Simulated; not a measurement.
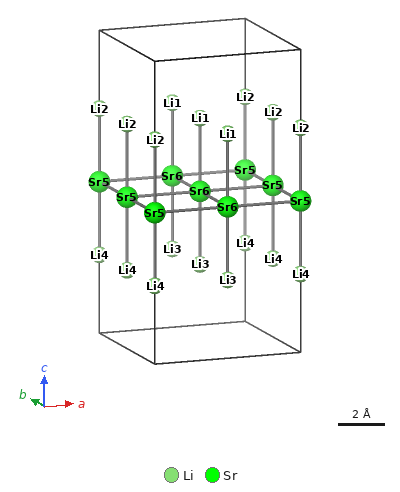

**Figure 1.** The structure (ball-and-stick view of the 1 × 2 repeat of the cell, with the vacuum cut short, seen slightly off an axis; atoms are numbered from 1 in the order of the input).

# Single-point calculation, with input and output: SrLi2

The run: single-point calculation of SrLi2 (6 atoms in the cell). Method and program: DFT PBE, scalar-relativistic, plane waves, PAW, no spin polarisation.

The structure was made by a generator, so it may or may not be a known phase. Figures and captions count atoms from 1; the log counts them from 0 in places.

## Input file
```yaml
crystal:
  lattice:
    - [6.808548028, 0.0, 0.0]
    - [0.0, 3.404274014, 0.0]
    - [0.0, 0.0, 36.15498376]
  atoms:
    - { symbol: Li, position: [0.5, 0.0, 0.3807890081] }
    - { symbol: Li, position: [0.0, 0.0, 0.3807890081] }
    - { symbol: Li, position: [0.5, 0.0, 0.2000437795] }
    - { symbol: Li, position: [0.0, 0.0, 0.2000437795] }
    - { symbol: Sr, position: [0.0, 0.0, 0.2904163938] }
    - { symbol: Sr, position: [0.5, 0.0, 0.2904163938] }
  periodic: [true, true, false]
basis:
  ecutwfc: 420
kpoints:
  mp_grid: { grid: [4, 6, 1] }
hamiltonian:
  xc: pbe
scf:
  occupations: { method: gaussian, width: 0.2 }
  lower_state_search: "off"
output:
  forces: true
  stress: true
  eigenvalues: true
```

Command:
```bash
dft run input.yaml --threads 1 --pin off --max-ram 2048MiB --backend cpu --events-out ev --progress --plain --runs-dir out
```

## What the program printed
```
Engine: dft, aarch64-unknown-linux-gnu
Pseudopotentials: kind: paw
Pseudopotential: Li, paw, valence charge 3, recommended cutoff 420 eV (normal), Li.paw
Pseudopotential: Sr, paw, valence charge 10, recommended cutoff 420 eV (normal), Sr.paw
Functional definition: PBE
  parameter kappa = 0.804
  parameter beta = 0.06672455060314922
  exchange = pbe_x(kappa = kappa, mu = beta*pi^2/3)
  correlation = pbe_c(beta = beta)
Crystal: 6 atoms, lattice volume = 838.006 Å³
Basis set: ecut = 420 eV, 16453 PW (Γ), exchange–correlation on 96×48×486 points (8 copies of the dense FFT grid, shifted against one another)
Bands: 22, of which v1, the nominal top of the filled ones, is band 16 counted from 1 (15 counted from 0)
Symmetry: 16 space group operations
Space group: P4/mmm (ITA 123), of the structure as read, at distance tolerance 9.4e-5 Å
k-points: 12 of 24
Non-local potential: Li, projectors of the file, l = 0: 3, l = 1: 2, l = 2: 1
Non-local potential: Sr, projectors of the file, l = 0: 3, l = 1: 2, l = 2: 2
PAW form: soft (Blöchl's): semilocal exchange-correlation on the pseudo side does not see the compensation charge
PAW one-centre angular grid: Li, 110 points (default); XC on 64 Gauss nodes
PAW one-centre angular grid: Sr, 110 points (default); XC on 64 Gauss nodes
Initial density: superposition of atomic densities (neutral atoms: chi_scale 0, normalization atom), corrected by the library's trained network
Initial wavefunctions: pseudopotential atomic-orbital guess
Functional: x = pbe(κ = 0.804, μ = 0.2195149727645171), c = pbe(β = 0.06672455060314922)
SCF iter   1: F=—  HF=-7904.062975 eV  |F-HF|=—  |Δ(HF+E_count)|=         —  Δρ=1.71e-3  dr2=5.00e-1  ethr=1.77e-3  ⟨swp⟩=17.2  Hψ=2712  notcnv=0
preconditioner: auto → LDOS  [metal: Δε(μ)=0.047 eV  Ē_g=2.148 eV  σ=0.200 eV  W_gap=0.13  n_scr=48 (ndim 8)  ℏωp=3.6 eV  f_vac=0.674  D(μ)=4.60/eV (n_scr^D=20)  β→1.0]
SCF iter   2: F=—  HF=-7904.040621 eV  |F-HF|=—  |Δ(HF+E_count)|=   2.24e-2  Δρ=6.24e-4  dr2=3.42e-2  ethr=1.56e-3  ⟨swp⟩=1.6  Hψ=367  notcnv=0
SCF iter   3: F=—  HF=-7904.040279 eV  |F-HF|=—  |Δ(HF+E_count)|=   3.42e-4  Δρ=1.30e-4  dr2=5.09e-4  ethr=1.07e-4  ⟨swp⟩=2.2  Hψ=310  notcnv=0
SCF iter   4: F=—  HF=-7904.040409 eV  |F-HF|=—  |Δ(HF+E_count)|=   1.30e-4  Δρ=4.04e-5  dr2=9.60e-5  ethr=1.59e-6  ⟨swp⟩=3.8  Hψ=516  notcnv=0
SCF iter   5: F=—  HF=-7904.040555 eV  |F-HF|=—  |Δ(HF+E_count)|=   1.46e-4  Δρ=6.75e-6  dr2=3.67e-7  ethr=3.00e-7  ⟨swp⟩=2.2  Hψ=329  notcnv=0
SCF iter   6: F=-7904.040556 eV  HF=-7904.040556 eV  |F-HF|=3.96e-8  |Δ(HF+E_count)|=   5.49e-7  Δρ=1.74e-6  dr2=3.18e-8  ethr=3.13e-10  ⟨swp⟩=19.6  Hψ=2473  notcnv=0
SCF 1 converged in 6 iterations: F = -7904.040556 eV  dr2 = 3.18e-8
  greatest PAW one-centre occupation: 1.000 electrons in one spin orbital (limit 2), on the Li atom at site 3 (counted from 0), in its partial waves of l = 0
SCF converged after 6 iterations
Free energy (F): -7904.040556 eV
Harris-Foulkes:  -7904.040556 eV  (|F-HF|=3.96e-8)
Internal energy: -7903.954618 eV  (E = F + TS)
E sigma→0 (E₀):  -7903.997587 eV
Entropy (-TS):   -0.085938 eV (-14.323 meV/atom)
Fermi energy:    -2.866011 eV
--- Per-component energies (eV) ---
  E_band       = -849.837711
  E_kinetic    = 567.827063
  E_local      = -28875.942296  (includes V_loc(G=0)·N_el)
  E_nonlocal   = 271.427770
  E_hartree    = 13843.598499
  E_xc         = -381.457627
  E_vxc        = -368.820991  (∫ρ·V_xc dr)
  E_paw        = -5473.214124  (= ΣΔE_a)
  E_vpaw       = -131.530598  (= ΣTr[D̂ρ^β])
  E_aug_tail   = 0.000046  (compensation charges beyond the density's cutoff)
  E_ewald      = 12143.806050
  E_smearing   = -0.085938  (= −TS)
  E_closure    = -0.000000  (closes the sum)
  Σ components = -7904.040556   (vs F -7904.040556, Δ=0.00e0)
--- Forces (eV/Å), atoms counted from 1 ---
  atom   1  Li    -0.00000000     0.00000000     0.00562203
  atom   2  Li     0.00000000     0.00000000     0.00562203
  atom   3  Li     0.00000000     0.00000000    -0.00562203
  atom   4  Li     0.00000000     0.00000000    -0.00562203
  atom   5  Sr    -0.00000000     0.00000000     0.00000000
  atom   6  Sr    -0.00000000     0.00000000     0.00000000
  max |Σ_I F_I| component: 1.73e-18 eV/Å
--- 2D stress c σ (N/m, compression-positive) ---
       -0.066688       0.000000       0.000000
        0.000000      -0.002993       0.000000
        0.000000       0.000000       0.000000
  P = ½ c Tr σ = -0.0348 N/m
--- Band table (eV; the first three rows and the last of 12) ---
  k-point 0: bands = ["-50.6705", "-50.6705", "-50.6690", "-50.6690", "-39.3515", "-39.2737", "-21.7876", "-21.3909", "-21.2878", "-20.9775", "-20.9762", "-20.9006", "-6.0630", "-4.7886", "-4.0046", "-3.3846", "-3.1607", "-2.8662", "-2.5594", "-2.3618", "-2.0672", "-1.5112"]
  k-point 1: bands = ["-50.6701", "-50.6701", "-50.6686", "-50.6686", "-39.3322", "-39.2551", "-21.7572", "-21.3655", "-21.2647", "-21.1915", "-21.1021", "-20.9587", "-5.6194", "-4.5418", "-3.6173", "-3.0840", "-2.7742", "-2.6151", "-2.3204", "-2.0597", "-1.6484", "-1.4464"]
  k-point 2: bands = ["-50.6693", "-50.6693", "-50.6679", "-50.6679", "-39.2933", "-39.2177", "-21.6955", "-21.5958", "-21.4826", "-21.3139", "-21.2181", "-20.9209", "-4.5106", "-3.8872", "-3.2220", "-2.6874", "-2.2778", "-1.7999", "-1.5640", "-1.4948", "-1.3908", "-1.2065"]
  k-point 11: bands = ["-50.6682", "-50.6682", "-50.6682", "-50.6682", "-39.2365", "-39.2365", "-21.7256", "-21.7256", "-21.2969", "-21.2969", "-21.2415", "-21.2415", "-2.9035", "-2.9035", "-2.7260", "-2.7260", "-2.1102", "-2.1102", "-1.4337", "-1.4337", "-1.4114", "-1.4114"]
```

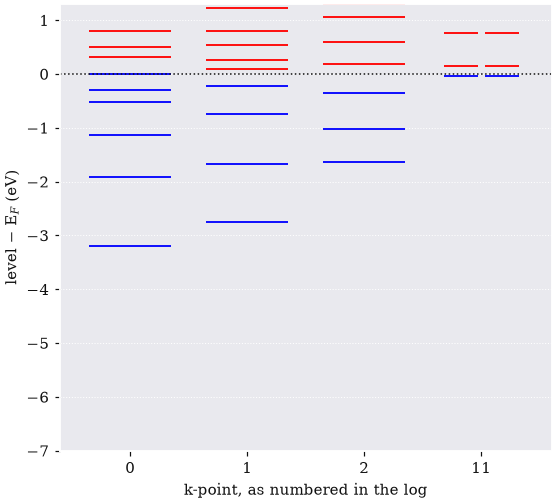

**Figure 2.** Kohn–Sham levels near the Fermi level (dotted) at the few k-points that the log prints; levels within 0.02 eV of each other stand side by side. The system is metallic on the full mesh.

## Key numbers

```csv
quantity,value
outcome,converged
electrons treated,32
free energy,−7904.0406 eV
Fermi energy,−2.866 eV
gap on the k-point mesh,none (metallic)
largest force (length of the vector),0.006 eV/Å
hardware,"1 thread of Arm Neoverse V1, 24 GiB of memory available, shared host"
wall time,20 s
peak memory,0.75 GiB
```
